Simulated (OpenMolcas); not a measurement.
Energy and gradient calculation of CuHO (part 1 of 2)

System: CuHO, SMILES [OH][Cu].
Method: B3LYP/6-31G*, RKS (OpenMolcas 26.06).

The geometry comes from this level: GFN2-xTB.

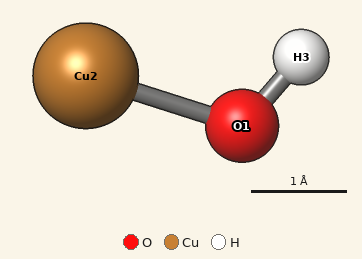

*The structure (ball-and-stick view, seen at a tilt; atoms are numbered from 1 in the order of the input). Sticks mark near contacts.*

Bond lengths as drawn: Cu–O 1.74 Å and H–O 0.95 Å.

### Input
```
* CuHO Kohn-Sham DFT

&GATEWAY
 BASLIB=$CurrDir
 COORD
 3
 angstrom
 O       -0.308050      -0.387300      -0.218170
 Cu       1.156420       0.013310       0.636910
 H       -0.848370       0.373990      -0.418740
 BASIS=6-31Gs
 GROUP=NoSym

&SEWARD
 GRIDINPUT
 Grid=UltraFine
 End of Grid

&SCF
 KSDFT=B3LYP
 THRESHOLDS=1e-10 1e-07 1e-07 1e-05
 PRORBITALS=1 2

&ALASKA
```

Run as:
```bash
export MOLCAS_MEM=1860
pymolcas run.input > run.log
```

### Output
```
--- Start Module: gateway ---

                                              &GATEWAY

                       available to each process: 1.9 GB of memory, 1 thread

 Basis Set     1 Label: O.6-31GS
 Basis set is read from library:.
 basistype.tbl is not found

 Basis Set     2 Label: CU.6-31GS
 Basis set is read from library:.
 basistype.tbl is not found

 Basis Set     3 Label: H.6-31GS
 Basis set is read from library:.
 basistype.tbl is not found

++    Symmetry information:
      ---------------------

                    Character Table for C1

                             E
                    a        1  x, y, xy, Rz, z, xz, Ry, yz, Rx, I
--

++    Basis set information:
      ----------------------

      Basis set label: O.6-31GS.........

      Electronic valence basis set:
      ------------------
      Associated Effective Charge   8.000000 au
      Associated Actual Charge      8.000000 au
      Nuclear Model: Point charge

      Shell  nPrim  nBasis  Cartesian Spherical Contaminant
         s      10       3        X
         p       4       2        X
         d       1       1                 X

      Basis set label: CU.6-31GS.........

      Electronic valence basis set:
      ------------------
      Associated Effective Charge  29.000000 au
      Associated Actual Charge     29.000000 au
      Nuclear Model: Point charge

      Shell  nPrim  nBasis  Cartesian Spherical Contaminant
         s      22       5        X
         p      16       4        X
         d       4       2                 X
         f       1       1                 X

      Basis set label: H.6-31GS.........

      Electronic valence basis set:
      ------------------
      Associated Effective Charge   1.000000 au
      Associated Actual Charge      1.000000 au
      Nuclear Model: Point charge

      Shell  nPrim  nBasis  Cartesian Spherical Contaminant
         s       4       2        X
--

++    Molecular structure info:
      -------------------------

                    ************************************************
                    **** Cartesian Coordinates / bohr, angstrom ****
                    ************************************************

     Center  Label                x              y              z                     x              y              z
        1      O1              -0.582130      -0.731891      -0.412282             -0.308050      -0.387300      -0.218170
        2      CU2              2.185317       0.025152       1.203585              1.156420       0.013310       0.636910
        3      H3              -1.603187       0.706739      -0.791304             -0.848370       0.373990      -0.418740

                    ***************************************
                    *    InterNuclear Distances / bohr    *
                    ***************************************

               1 O1            2 CU2           3 H3
    1 O1       0.000000
    2 CU2      3.292857        0.000000
    3 H3       1.804403        4.335540        0.000000

                    *******************************************
                    *    InterNuclear Distances / angstrom    *
                    *******************************************

               1 O1            2 CU2           3 H3
    1 O1       0.000000
    2 CU2      1.742505        0.000000
    3 H3       0.954849        2.294269        0.000000
--

            Nuclear Potential Energy             81.57804369 au

--- Stop Module: gateway /rc=_RC_ALL_IS_WELL_ ---

--- Start Module: seward ---

                                              &SEWARD

                       available to each process: 1.9 GB of memory, 1 thread

               SEWARD will generate:
                  Multipole Moment integrals up to order  2
                  Kinetic Energy integrals
                  Nuclear Attraction integrals (point charge)
                  One-Electron Hamiltonian integrals
                  Velocity integrals
                  Orbital angular momentum around (  1.5838  -0.1177   0.8551 )
                  Velocity quadrupole around (  1.5838  -0.1177   0.8551 )
                  Two-Electron Repulsion integrals

                   Integrals are discarded if absolute value <: 1.00E-14
                   Integral cutoff threshold is set to       <: 1.00E-16

            Nuclear Potential Energy             81.57804369 au

      Basis set specifications :
      Symmetry species         a
      Basis functions           50

--- Stop Module: seward /rc=_RC_ALL_IS_WELL_ ---

--- Start Module: scf ---

                                                &SCF

                       available to each process: 1.9 GB of memory, 1 thread

 ###############################################################################
 ###     Minimized-density-differences option turned off!                    ###
 ###############################################################################
++    Input section:
      --------------

      Header of the integral files:

      Cartesian coordinates in angstrom:
      -----------------------------------------------------
      No.  Label        X            Y            Z
      -----------------------------------------------------
       1   O1        -0.30805000  -0.38730000  -0.21817000
       2   CU2        1.15642000   0.01331000   0.63691000
       3   H3        -0.84837000   0.37399000  -0.41874000
      -----------------------------------------------------
      Nuclear repulsion energy =   81.57804369
--

++    Orbital specifications:
      -----------------------

      Symmetry species               1
                                     a
      Frozen orbitals                0
      Occupied orbitals             19
      Secondary orbitals            31
      Deleted orbitals               0
      Total number of orbitals      50
      Number of basis functions     50
--

      Molecular charge                           0.000

      Numerical integration parameters
      --------------------------------
      Radial quadrature type:                         MHL
      Size of radial grid:                            99
      Lebedev angular grid:                           41
      Angular grid pruned with the crowding factor:  1.00E+10
                                 and fading factor:  1.00E+01
      Screening threshold for integral computation:   1.00E-11
      Radial quadrature accuracy:                     1.00E-25
      Maximum batch size:                             128
      AO values are stored on disk
      The same grid will be used for all iterations.

      DFT functional specifications
      -----------------------------
      Using Libxc version: 6.2.2
      Please cite the following reference:
      S. Lehtola, C. Steigemann, M. J.T. Oliveira, and M. A.L. Marques.,  SoftwareX 7, 1–5 (2018) doi:10.1016/j.softx.2017.11.002

      * B3LYP

++    Optimization specifications:
      ----------------------------

      SCF Algorithm: Conventional
      D(i)-D(i-1) density differences are used
      Number of density matrices in core                 5
      Maximum number of NDDO SCF iterations            400
      Maximum number of HF SCF iterations              400
      Threshold for SCF energy change             1.00E-10
      Threshold for density matrix                1.00E-07
      Threshold for Fock matrix                   1.00E-07
      Threshold for linear dependence             1.00E-09
      Threshold at which DIIS is turned on        1.50E-01
      Maximum depth in the DIIS procedure                5
      Maximum depth in the BFGS Hessian update          30
      Threshold at which QNR/C2DIIS is turned on  7.50E-02
      Threshold for Norm(delta) (QNR/C2DIIS)      1.00E-05
      All orbitals punched on: SCFORB
--

      Input vectors read from INPORB
      Orbital file label: *Guess orbitals

++ Convergence information
                                   B3LYP      iterations: Energy and convergence statistics

Iter     Tot. B3LYP      One-elec.       Two-elec.     Energy      Max Dij or  Max Fij      DNorm      TNorm      AccCon     Time
         Energy          Energy          Energy        Change      Delta Norm                                                in Sec.

 The total and one-electron energies are shifted by a value of      1000. a.u.

   1  -715.705117383 -1627.553453313   830.270292244   0.00E+00    6.44E-01*   1.48E-01*    9.56E+00   2.56E+02   None         0.
   2  -713.638814200 -1560.812407933   765.595550047   2.07E+00*   5.33E-01*   7.70E-02*    4.58E+00   2.47E+02   EDIIS        0.
   3  -715.920466762 -1614.366516373   816.868005925  -2.28E+00*   4.47E-01*   8.64E-02*    2.11E+00   2.54E+02   EDIIS        0.
   4  -715.821217668 -1612.124026811   814.724765456   9.92E-02*   2.69E-01*   5.54E-02*    1.24E+00   2.54E+02   EDIIS        0.
   5  -715.989510255 -1624.444661863   826.877107922  -1.68E-01*   6.49E-01*   7.02E-02*    6.20E-01   2.56E+02   EDIIS        0.
   6  -715.858059952 -1598.411341483   800.975237844   1.31E-01*   1.87E-01*   3.36E-02*    1.20E+00   2.52E+02   EDIIS        0.
   7  -716.022593178 -1612.648457742   815.047820878  -1.65E-01*   7.30E-02*   1.72E-02*    3.54E-01   2.54E+02   EDIIS        0.
   8  -716.028298202 -1617.053174603   819.446832715  -5.71E-03*   8.40E-02*   1.37E-02*    1.84E-01   2.55E+02   c2DIIS       0.
   9  -716.026878198 -1618.067078136   820.462156251   1.42E-03*   1.21E-02*   8.11E-03*    1.96E-01   2.55E+02   c2DIIS       0.
  10  -716.033402051 -1615.949605449   818.338159712  -6.52E-03*   1.16E-02*   2.31E-03*    2.46E-02   2.55E+02   QNRc2DIIS    0.
  11  -716.033228189 -1616.642138014   819.030866139   1.74E-04*   9.48E-03*   7.72E-03*    4.10E-02   2.55E+02   QNRc2DIIS    0.
  12  -716.033421779 -1616.097977123   818.486511658  -1.94E-04*   1.52E-03*   1.26E-04*    3.10E-02   2.55E+02   QNRc2DIIS    0.
  13  -716.033420928 -1616.119540081   818.508075467   8.51E-07*   1.06E-03*   4.10E-04*    4.41E-03   2.55E+02   QNRc2DIIS    0.
  14  -716.033422346 -1616.097633695   818.486167662  -1.42E-06*   2.38E-04*   8.44E-05*    3.00E-03   2.55E+02   QNRc2DIIS    0.
  15  -716.033422427 -1616.100817082   818.489350968  -8.13E-08*   1.15E-04*   1.49E-05*    8.92E-04   2.55E+02   QNRc2DIIS    0.
  16  -716.033422432 -1616.101171711   818.489705592  -4.92E-09*   3.86E-05*   2.61E-06*    3.56E-04   2.55E+02   QNRc2DIIS    0.
  17  -716.033422433 -1616.101167100   818.489700981  -3.24E-10*   5.53E-06    1.56E-06*    1.38E-04   2.55E+02   QNRc2DIIS    0.
  18  -716.033422433 -1616.101173946   818.489707827  -4.09E-11    1.95E-06    4.13E-07*    2.24E-05   2.55E+02   QNRc2DIIS    0.
  19  -716.033422433 -1616.101175981   818.489709861  -2.27E-13    6.47E-07    1.14E-07*    6.27E-06   2.55E+02   QNRc2DIIS    0.
  20  -716.033422433 -1616.101175039   818.489708920  -2.50E-12    2.30E-07    6.20E-08     2.01E-06   2.55E+02   QNRc2DIIS    0.

       Convergence after  20 Iterations
--
```

Timing: the OpenMolcas run behind this (3 atoms in its input) took 9.3 s of wall time on one thread of Arm Neoverse V2. The host was shared, so the time is rough.
